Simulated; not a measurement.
## Run report: C2H7Si (charge +1), geometry relaxation (part 1 of 2)

System: C2H7Si, charge +1.
Method: RKS PBE-D4/def2-SVP.

Figures and captions count atoms from 1; the log counts them from 0 in places.

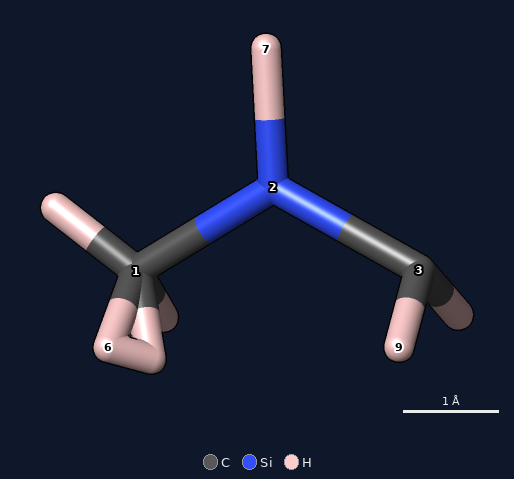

*The structure as given in the input (stick view, seen at a tilt; atoms are numbered from 1 in the order of the input).*

Bond lengths as drawn: C–H 1.06 to 1.10 Å, C–Si 1.82 Å, H–H 0.50 Å and H–Si 1.48 Å.

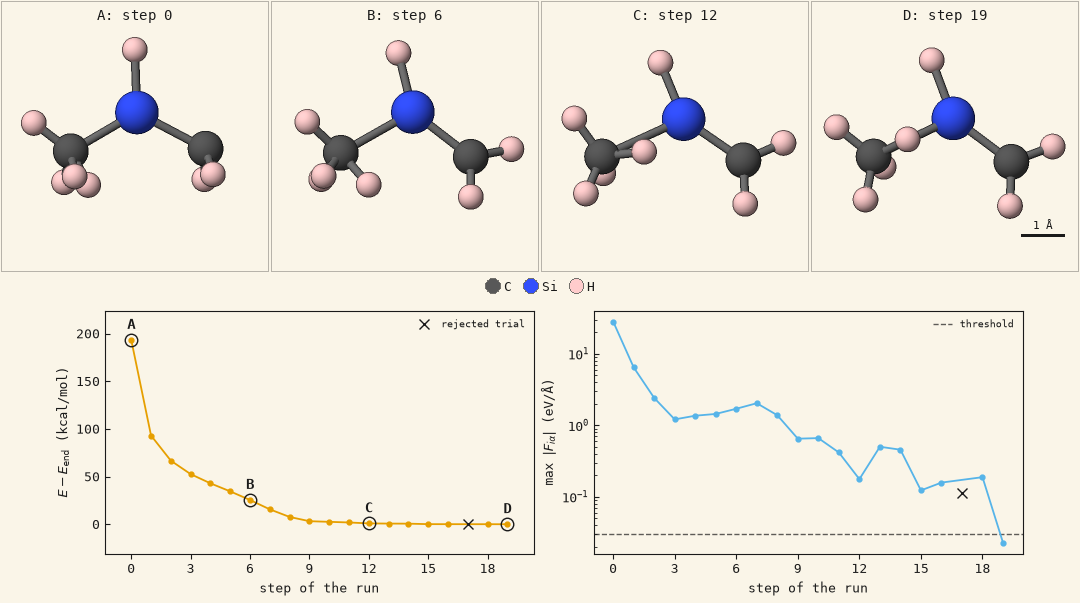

*Frames of the relaxation (ball-and-stick view, seen at a tilt) above the curves, on which the letters mark them (the first geometry is step 0 here and step 1 in the log).*

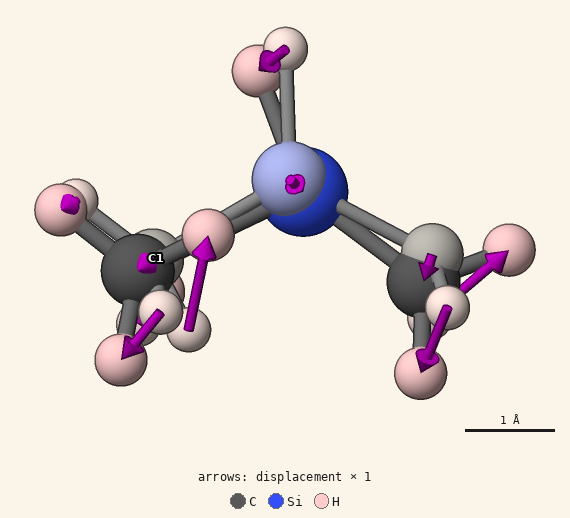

*Start (faint) and end (solid) with the displacements as pink arrows, at true length (ball-and-stick view, seen at a tilt). The two geometries are laid on each other by the best rigid fit.*

The atom that moves furthest after the best rigid fit is H8 (1.24 Å). By element the largest moves are H 1.24 Å, C 0.36 Å, Si 0.33 Å. Among the contacts that change: H6–H10 0.505 → 1.738 Å, C1–Si2 1.816 → 2.234 Å, Si2–C3 1.816 → 1.698 Å, C1–H10 1.060 → 1.135 Å. Bonds break: H6–H10 (0.50 → 1.74 Å). Among the angles that change: H6–C1–H10 27.0° → 101.4°, Si2–C1–H4 109.1° → 63.1°, Si2–C1–H10 97.8° → 60.9°. The energy falls by 193.3 kcal/mol in 19 geometry steps. The largest force component goes from 28 to 0.023 eV/Å. The line search rejected the trial step at point 17 (counted from 0) and went back. (Atoms are counted from 1 in the order of the input.)

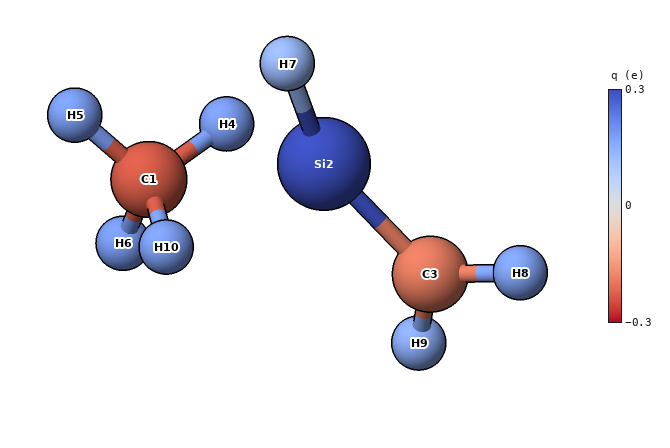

*Mulliken charges, as the colour of each atom (ball-and-stick view, seen at a tilt; atoms are numbered from 1 in the order of the input).*

By element: C −0.22 to −0.18, Si +0.29 and H +0.12 to +0.18 e.

The input that produced these results follows, with the program's output.

### Input
```yaml
crystal:
  periodic: [false, false, false]
  atoms:
    - {symbol: C, position_ang: [-1.141952, 0.927697, -0.629956]}
    - {symbol: Si, position_ang: [0.512812, 0.216923, -0.397156]}
    - {symbol: C, position_ang: [0.850237, -1.043349, 0.865970]}
    - {symbol: H, position_ang: [-1.846139, 0.124742, -0.885989]}
    - {symbol: H, position_ang: [-1.163636, 1.689914, -1.409330]}
    - {symbol: H, position_ang: [-1.498793, 1.354631, 0.315670]}
    - {symbol: H, position_ang: [1.614739, 0.668567, -1.269469]}
    - {symbol: H, position_ang: [0.235498, -1.930328, 0.661462]}
    - {symbol: H, position_ang: [0.536119, -0.676468, 1.850981]}
    - {symbol: H, position_ang: [-1.473796, 0.853689, 0.374037]}
basis:
  gaussian: {orbitals: def2-SVP}
total_charge: 1
hamiltonian: {xc: pbe, dispersion: d4}
relax: {f_tol: 0.03, max_steps: 250}
```

Run as:
```bash
dft run in.yaml --threads 2 --pin off --events-out ev --progress --plain --max-ram 4352MiB
```

### The program's output
```
Functional definition: PBE
  name "PBE"
  cite "Perdew, Burke & Ernzerhof, Phys. Rev. Lett. 77, 3865 (1996) doi:10.1103/PhysRevLett.77.3865"
  parent pbe
  parameter kappa = 0.804
  parameter beta = 0.06672455060314922
  exchange = pbe_x(kappa = kappa, mu = beta*pi^2/3)
  correlation = pbe_c(beta = beta)
918 factors; their error is unknown
mean field evaluation 1: about -10013.9979 eV, gradient 9.1e1 eV
mean field evaluation 2: about -9916.0603 eV, gradient 1.4e2 eV
mean field evaluation 4: about -10034.7323 eV, gradient 2.1e1 eV
mean field evaluation 8: about -10026.8202 eV, gradient 3.6e1 eV
mean field evaluation 16: about -10035.7443 eV, gradient 9.6e-4 eV
mean field -10035.74430606 eV, -368.8068007758 hartree, gradient 1.7e-5 eV, S^2 0.000000; 1 other end points of the search recorded, 0 dependent functions left out
the calculation of the forces begins
reference -10035.74433856 eV, -368.8068019702 hartree; 16, 16 occupied and 65, 65 virtual orbitals, 918 factors
relax step   1: F+E_penalty+E_count = -10035.88876415 eV  Δ(F+E_penalty+E_count) = +0.000e0 eV  max|allowed force component| = 2.827e1 eV/Å  Δτ_max = 0.0000 Å  (90 SCF iters, accepted)
these checks for a lower state are left out or cut short: starts, cluster_reference, orbital_swaps, neighbouring_geometries, increment
918 factors; their error is unknown
mean field evaluation 32: about -10040.0925 eV, gradient 1.8e-1 eV
mean field -10040.09252334 eV, -368.9665948135 hartree, gradient 2.3e-5 eV, S^2 0.000000; 1 other end points of the search recorded, 0 dependent functions left out
[... from here on the field's lines of each further geometry are left out, up to the last ...]
relax step   2: F+E_penalty+E_count = -10040.23498560 eV  Δ(F+E_penalty+E_count) = -4.346e0 eV  max|allowed force component| = 6.457e0 eV/Å  Δτ_max = 0.1916 Å  (44 SCF iters, accepted)
relax step   3: F+E_penalty+E_count = -10041.37878669 eV  Δ(F+E_penalty+E_count) = -1.144e0 eV  max|allowed force component| = 2.412e0 eV/Å  Δτ_max = 0.1991 Å  (29 SCF iters, accepted)
relax step   4: F+E_penalty+E_count = -10041.98991362 eV  Δ(F+E_penalty+E_count) = -6.111e-1 eV  max|allowed force component| = 1.209e0 eV/Å  Δτ_max = 0.1948 Å  (30 SCF iters, accepted)
relax step   5: F+E_penalty+E_count = -10042.40905375 eV  Δ(F+E_penalty+E_count) = -4.191e-1 eV  max|allowed force component| = 1.361e0 eV/Å  Δτ_max = 0.1949 Å  (28 SCF iters, accepted)
relax step   6: F+E_penalty+E_count = -10042.77535975 eV  Δ(F+E_penalty+E_count) = -3.663e-1 eV  max|allowed force component| = 1.441e0 eV/Å  Δτ_max = 0.1949 Å  (28 SCF iters, accepted)
relax step   7: F+E_penalty+E_count = -10043.16761212 eV  Δ(F+E_penalty+E_count) = -3.923e-1 eV  max|allowed force component| = 1.703e0 eV/Å  Δτ_max = 0.2000 Å  (34 SCF iters, accepted)
relax step   8: F+E_penalty+E_count = -10043.59241483 eV  Δ(F+E_penalty+E_count) = -4.248e-1 eV  max|allowed force component| = 2.036e0 eV/Å  Δτ_max = 0.1944 Å  (35 SCF iters, accepted)
relax step   9: F+E_penalty+E_count = -10043.93847476 eV  Δ(F+E_penalty+E_count) = -3.461e-1 eV  max|allowed force component| = 1.382e0 eV/Å  Δτ_max = 0.1996 Å  (28 SCF iters, accepted)
relax step  10: F+E_penalty+E_count = -10044.13117516 eV  Δ(F+E_penalty+E_count) = -1.927e-1 eV  max|allowed force component| = 6.495e-1 eV/Å  Δτ_max = 0.1948 Å  (28 SCF iters, accepted)
relax step  11: F+E_penalty+E_count = -10044.16029352 eV  Δ(F+E_penalty+E_count) = -2.912e-2 eV  max|allowed force component| = 6.615e-1 eV/Å  Δτ_max = 0.1309 Å  (27 SCF iters, accepted)
relax step  12: F+E_penalty+E_count = -10044.18934573 eV  Δ(F+E_penalty+E_count) = -2.905e-2 eV  max|allowed force component| = 4.164e-1 eV/Å  Δτ_max = 0.0952 Å  (28 SCF iters, accepted)
relax step  13: F+E_penalty+E_count = -10044.23221742 eV  Δ(F+E_penalty+E_count) = -4.287e-2 eV  max|allowed force component| = 1.763e-1 eV/Å  Δτ_max = 0.1996 Å  (27 SCF iters, accepted)
relax step  14: F+E_penalty+E_count = -10044.23966556 eV  Δ(F+E_penalty+E_count) = -7.448e-3 eV  max|allowed force component| = 5.007e-1 eV/Å  Δτ_max = 0.1959 Å  (26 SCF iters, accepted)
relax step  15: F+E_penalty+E_count = -10044.24369535 eV  Δ(F+E_penalty+E_count) = -4.030e-3 eV  max|allowed force component| = 4.554e-1 eV/Å  Δτ_max = 0.1802 Å  (27 SCF iters, accepted)
relax step  16: F+E_penalty+E_count = -10044.26557337 eV  Δ(F+E_penalty+E_count) = -2.188e-2 eV  max|allowed force component| = 1.227e-1 eV/Å  Δτ_max = 0.0593 Å  (29 SCF iters, accepted)
relax step  17: F+E_penalty+E_count = -10044.26648183 eV  Δ(F+E_penalty+E_count) = -9.085e-4 eV  max|allowed force component| = 1.579e-1 eV/Å  Δτ_max = 0.0519 Å  (28 SCF iters, accepted)
relax step  18: F+E_penalty+E_count = -10044.26346979 eV  Δ(F+E_penalty+E_count) = +3.012e-3 eV  max|allowed force component| = 1.136e-1 eV/Å  Δτ_max = 0.0863 Å  (28 SCF iters, rejected (line search))
relax step  19: F+E_penalty+E_count = -10044.26801254 eV  Δ(F+E_penalty+E_count) = -1.531e-3 eV  max|allowed force component| = 1.879e-1 eV/Å  Δτ_max = 0.0302 Å  (29 SCF iters, accepted)
the calculation of the forces begins
reference -10044.13118256 eV, -369.1150128023 hartree; 16, 16 occupied and 65, 65 virtual orbitals, 918 factors
relax step  20: F+E_penalty+E_count = -10044.26972513 eV  Δ(F+E_penalty+E_count) = -1.713e-3 eV  max|allowed force component| = 2.278e-2 eV/Å  Δτ_max = 0.0144 Å  (29 SCF iters, accepted)
918 factors; their error is unknown
mean field -10044.13115151 eV, -369.1150116613 hartree, gradient 1.2e-5 eV, S^2 0.000000; 1 other end points of the search recorded, 0 dependent functions left out
the calculation of the forces begins
reference -10044.13118256 eV, -369.1150128023 hartree; 16, 16 occupied and 65, 65 virtual orbitals, 918 factors
Total energy: -10044.26975618 eV, -369.1201052891 hartree
Atom 0 at    -1.280898     1.241729    -0.464305 Å, force    -0.010680    -0.001377     0.003428 eV/Å
Atom 1 at     0.474888    -0.137652    -0.408789 Å, force    -0.005684     0.014492     0.001525 eV/Å
Atom 2 at     0.481277    -1.175107     0.935698 Å, force    -0.006652    -0.022781     0.014322 eV/Å
Atom 3 at    -1.417439     0.222064    -0.932883 Å, force    -0.000197     0.002112    -0.003501 eV/Å
Atom 4 at    -1.246824     1.997978    -1.268282 Å, force     0.003207    -0.002842     0.000200 eV/Å
Atom 5 at    -2.164678     1.313547     0.202885 Å, force    -0.001984    -0.001189     0.000163 eV/Å
Atom 6 at     1.237075     0.400356    -1.560085 Å, force     0.009594     0.001708    -0.013611 eV/Å
Atom 7 at     1.308563    -1.900679     1.036194 Å, force     0.014330    -0.001905    -0.004751 eV/Å
Atom 8 at    -0.332894    -1.232378     1.675643 Å, force    -0.008534     0.005103     0.004996 eV/Å
Atom 9 at    -0.433981     1.456159     0.260145 Å, force     0.006601     0.006679    -0.002772 eV/Å
Dipole moment:    -0.245467     0.354525    -0.226619 e Å
```

### Trajectory as extended XYZ (Å, eV, eV/Å), 20 frames, from step=1 to step=20
```
10
Properties=species:S:1:pos:R:3:forces:R:3 step=1 energy=-10035.88876
C    -1.1420    0.9277   -0.6300    1.4926  -0.4766  -6.1275
Si    0.5128    0.2169   -0.3972    3.4283  -3.6142   1.3060
C     0.8502   -1.0433    0.8660   -0.9008   1.9010  -0.8568
H    -1.8461    0.1247   -0.8860   -0.1905  -0.3476  -0.3832
H    -1.1636    1.6899   -1.4093   -0.8182   1.2804   0.0785
H    -1.4988    1.3546    0.3157   -2.6616  28.2733  -0.8662
H     1.6147    0.6686   -1.2695   -0.3365   0.2963  -0.7556
H     0.2355   -1.9303    0.6615    0.9097  -1.2106  -0.2732
H     0.5361   -0.6765    1.8510   -0.6349   0.2553   0.5911
H    -1.4738    0.8537    0.3740   -0.2881 -26.3574   7.2870
10
Properties=species:S:1:pos:R:3:forces:R:3 step=2 energy=-10040.23499
C    -1.1186    0.9395   -0.6407    0.5743  -0.0307  -2.0668
Si    0.5604    0.1204   -0.4312    1.9119  -1.7377   0.7132
C     0.8240   -1.0157    0.9152   -1.4115   0.2910  -0.7461
H    -1.8392    0.1423   -0.9189   -0.1359   0.0287  -0.2898
H    -1.1926    1.7485   -1.3927   -0.4853   0.6620   0.3686
H    -1.5245    1.4988    0.3294   -0.8275   6.4575  -0.3933
H     1.5953    0.6614   -1.3489   -0.2566  -0.1189  -0.5019
H     0.3961   -2.0347    0.6574    1.5676   0.0861   0.3175
H     0.4126   -0.6567    1.8811   -0.5225  -0.0499   0.0074
H    -1.4883    0.7821    0.4255   -0.4146  -5.5882   2.5913
10
Properties=species:S:1:pos:R:3:forces:R:3 step=3 energy=-10041.37879
C    -1.1008    0.9485   -0.6420    0.0761  -0.1368  -0.2651
Si    0.6079    0.0629   -0.4490    0.7141  -0.5016   0.3126
C     0.7633   -0.9981    0.9321   -1.0283  -0.7677  -0.6995
H    -1.8422    0.1680   -0.9446   -0.0155   0.2225  -0.1956
H    -1.2198    1.7990   -1.3537   -0.2106   0.3503   0.4085
H    -1.5578    1.5847    0.3133   -0.3533   2.4121  -0.5940
H     1.5879    0.6208   -1.4159   -0.1335  -0.3044  -0.3898
H     0.5822   -2.1013    0.6814    1.4227   0.8172   0.6309
H     0.3032   -0.6636    1.8828   -0.4935  -0.1765  -0.1088
H    -1.4988    0.7651    0.4719    0.0218  -1.9150   0.9007
10
Properties=species:S:1:pos:R:3:forces:R:3 step=4 energy=-10041.98991
C    -1.0933    0.9516   -0.6334   -0.3441  -0.0788   0.7187
Si    0.6326    0.0426   -0.4544    0.1890   0.0472   0.1335
C     0.6900   -0.9999    0.9232   -0.4314  -1.2089  -0.5963
H    -1.8506    0.1976   -0.9669   -0.0050   0.2729  -0.1621
H    -1.2318    1.8388   -1.3023    0.0064   0.2005   0.3051
H    -1.5881    1.6566    0.2764   -0.0870   0.5557  -0.5838
H     1.5797    0.5658   -1.4731   -0.1045  -0.3695  -0.3053
H     0.7696   -2.1234    0.7298    0.9836   1.1313   0.6522
H     0.2096   -0.6950    1.8701   -0.4863  -0.2216  -0.1117
H    -1.4927    0.7515    0.5068    0.2792  -0.3288  -0.0504
```

Timing: the run behind this (10 atoms in its input) took 22 s (wall time) on 2 threads of Arm Neoverse V2. The host was shared, so the time is rough. The program was a development build.
